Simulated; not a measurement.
System: LiMnO2, space group R-3m.

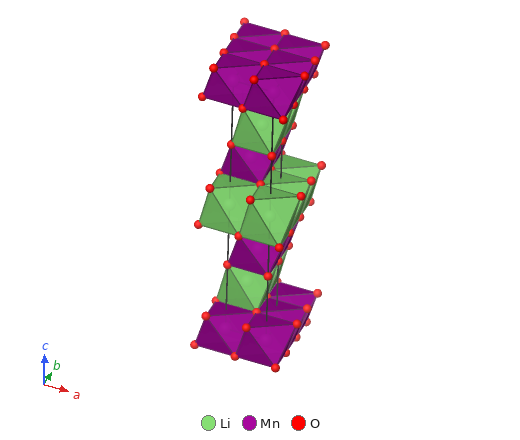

The structure (lithium green, manganese purple, oxygen red). 1×2×1 conventional cells are drawn. Some periodic images of atoms are drawn too.

It takes space group R-3m (No. 166, trigonal). Conventional cell: a = 3.022 Å, b = 3.022 Å, c = 14.650 Å, α = 90.00°, β = 90.00°, γ = 120.00°. Nearest to Li lie 6 O at 2.20 Å. Nearest to Mn lie 6 O at 2.07 Å. Nearest to O lie 3 Mn at 2.07 Å and 3 Li at 2.20 Å. Farther neighbours and most contacts between anions are not listed.

```xyz
4
Lattice="1.5111 0.8724 4.8834 -1.5111 0.8724 4.8834 0.0000 -1.7449 4.8834" Properties=species:S:1:pos:R:3 pbc="T T T"
Li    0.0000    0.0000    7.3251
Mn    0.0000    0.0000    0.0000
O     0.0000    0.0000    3.7736
O     0.0000    0.0000   10.8766
```

Computed with an electronic-structure code: PBEsol with U = 4 eV on Mn d; plane-wave spin-polarised DFT, collinear, PAW, self-consistent single point; PAW set soft_1. Settings: cutoff 420 eV, 10×10×10 k-mesh, Fermi-Dirac occupations, smearing width 0.05 eV, initial order ferro +, supercell matrix ([1, 0, 0], [0, 1, 0], [0, 0, 1]), start orbitals atoms, PAW set soft 1, starting moments 0 4.5 0 0 μB. The run is spin-polarised. Functional: PBEsol with U = 4 eV on Mn d. The cell is a computed entry of a database, at its computed volume; whether it is the phase that this substance takes at low temperature was not checked, so the results belong to this structure alone. This state has no gap, for one spin at least.

**Question.** Give the site moment at this level of theory.

The site moments add up to 3.48 μB, near the cell's 4.00 μB; the rest lies between the atoms. Symmetry leaves 3 kinds of site among the 4 atoms, and equivalent atoms carry values of equal size. Of the site moment by atom, the largest in size is 3.68 μB, on Mn2.

Site moment by atom:

```tsv
atom	site moment (μB)
Li1	0.01
Mn2	3.68
O3	-0.10
O4	-0.10
```

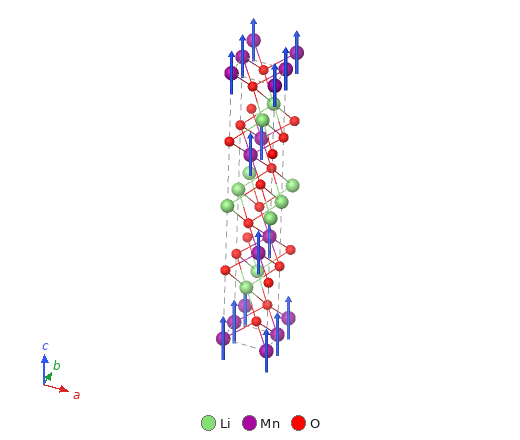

Site moment as arrows, the longest 3.68 μB. Up and down stand for the sign. Arrows give size and sign along the axis of quantisation, drawn up and down the page. Bonds to atoms that aren't drawn are left out. 1×2×1 conventional cells are drawn.

Measured cost: 22 s on 4 threads of Intel Xeon Platinum 8375C at 2.90GHz (Ice Lake), shared host (SCF, PBEsol+U, spin-polarised, LiMnO2, 4 atoms, k-mesh 10×10×10, cutoff 420 eV).

[Logs and program files are shortened in this print: banners, set-up blocks, solver, clock and traceback lines can be left out without a mark of their own.]

[Logs are printed without paths, hosts, clocks, repeated set-up lines and the standing remarks that a program may print on its own settings, such as how far it seeks lower states.]

[Hosts, paths, dates, database ids (printed as entryN), source tags and the programs' standing remarks are cut or masked in the printed files.]

[Where a cell is said to come from a database of computed structures, the database is the Materials Project.]
